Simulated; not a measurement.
# TaSeS (P3m1): one cell, many starting occupations

Aim: start the open shells of TaSeS (P3m1) from different occupation matrices at one fixed cell, and see in which states the SCF ends. Cell and atoms stay fixed.

Program: an electronic-structure code. Level of theory: DFT PBE+U (U = 5 eV, J = 0.9 eV on Ta d), plane waves, PAW, no spin–orbit coupling unless a run says so. These are calculated values, not measurements.

### Step 1. The system as given

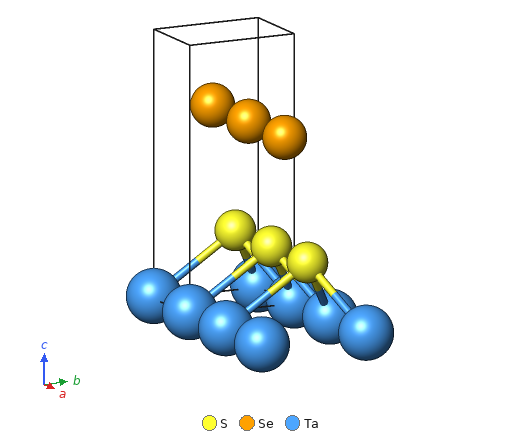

The starting structure, seen slightly off an axis (sulfur yellow, selenium orange, tantalum blue). 3×1×1 cells are drawn. Atoms on the faces are drawn again on the opposite ones.

Coordinates:

```xyz
3
Lattice="3.4333 0.0000 0.0000 -1.7167 2.9733 0.0000 0.0000 0.0000 6.4000" Properties=species:S:1:pos:R:3 pbc="T T T"
S     0.0000    1.9822    1.5712
Se    1.7167    0.9911    4.7610
Ta    0.0000    0.0000    0.0678
```

Magnetic order typed: ferromagnetic.

The runs: from atoms, symmetry kept, no search; natural orbitals of the symmetric run, filled by rank; random orbitals: single harmonics, first filling; random orbitals: fully mixed, first filling; random orbitals: drawn by pairs, first filling; from atoms, default search.

### Step 2. From atoms, symmetry kept, no search

Contents of input.yaml:

```yaml
crystal:
  lattice:
    - [3.43332823, 0.0, 0.0]
    - [-1.71666411, 2.97334946, 0.0]
    - [0.0, 0.0, 6.39995085]
  atoms:
    - { symbol: S, position: [0.3333333333, 0.6666666667, 0.245495] }
    - { symbol: Se, position: [0.6666666667, 0.3333333333, 0.743908] }
    - { symbol: Ta, position: [0.0, 0.0, 0.010597], spin: 1.0 }
basis:
  ecutwfc: 420
  ecutrho_ratio: 4
kpoints:
  mp_grid: { grid: [6, 6, 3] }
hamiltonian:
  xc: pbe
  hubbard: { sites: [{ site: 2, l: d, u: 5.0, j: 0.9 }] }
scf:
  occupations: { method: gaussian, width: 0.05 }
  lower_state_search: "off"
  max_iter: 150
output:
  forces: true
  stress: true
  eigenvalues: true
  populations: true
  hubbard: { sites: [{ site: 2, l: d }] }
magnetization:
  spin_polarized: true
```

On the command line:

```console
$ dft run input.yaml --threads 2 --pin off --max-ram 3072MiB --backend cpu --events-out ev --progress --plain --runs-dir out
```

Output, cut to the lines that bear on the results:

```text
Warning: RAYON_NUM_THREADS=2 ignored (pool sized by the plan → 2); use --threads N
S: projections on atomic orbitals take those of the free atom [Ne] 3s2 3p4, of charge +0.00 (hamiltonian.pseudopotentials.projection_atoms); the dataset's partial waves leave at most 1.6e-7 of an orbital's norm unspanned inside its sphere
Se: projections on atomic orbitals take those of the free atom [Ar] 3d10 4s2 4p4, of charge +0.00 (hamiltonian.pseudopotentials.projection_atoms); the dataset's partial waves leave at most 2.3e-6 of an orbital's norm unspanned inside its sphere
[...]
--- Band table (eV; the first three rows and the last of 34) ---
[... band rows left out ...]
[...]
Occupation matrices written to <dir>
--- Löwdin populations: 3 sites ---
  site symbol       q [e]    m [muB]
     0      S      6.3004    -0.0821
     1     Se     16.2208    -0.1650
     2     Ta     12.2916     1.2171
  spilling = 0.005346 (of n_electrons = 35.000000)
--- Occupation matrices: 1 shell (run DFT+U table (all-electron-ortho-atomic); ε = 2.17e-3) ---
  Ta2 d_5D: site group C3v (3m)
  Ta2 d_5D up     Tr n = 2.4508  λ = 0.392 0.392 0.500 0.583 0.583  [2× x2-y2 0.31 E(1.00) | z2 1.00 A1(1.00) | 2× xz 0.31 E(1.00)]
  Ta2 d_5D dn     Tr n = 1.2588  λ = 0.146 0.155 0.155 0.401 0.401  [z2 1.00 A1(1.00) | 2× x2-y2 0.33 E(1.00) | 2× xz 0.33 E(1.00)]
  Tr n, λ and their labels are of the run-group-symmetrised matrices; stabiliser: 6 of 12 elements of G0×{1,Θ} (closed), max defect 1.6e-15 at τ = 4.6e-4
```

Run time: 13 s. Hardware: 2 threads of Arm Neoverse N1, shared host; peak memory 0.4 GiB.

Result: no gap, pressure 4.5 GPa, moments in spheres Se -0.10; Ta 0.64 μB, largest force component 0.11 eV/Å, 6 symmetry operations imposed.

How the shells are filled (orbitals counted by the eigenvalues of the occupation matrices):

| shell | channel | electrons | over 0.8 | 0.2 to 0.8 | under 0.2 |
| --- | --- | --- | --- | --- | --- |
| Ta 5d (atom 3) | up | 2.45 | 0 | 5 | 0 |
| Ta 5d (atom 3) | down | 1.26 | 0 | 2 | 3 |

[end of part 1 of 4]
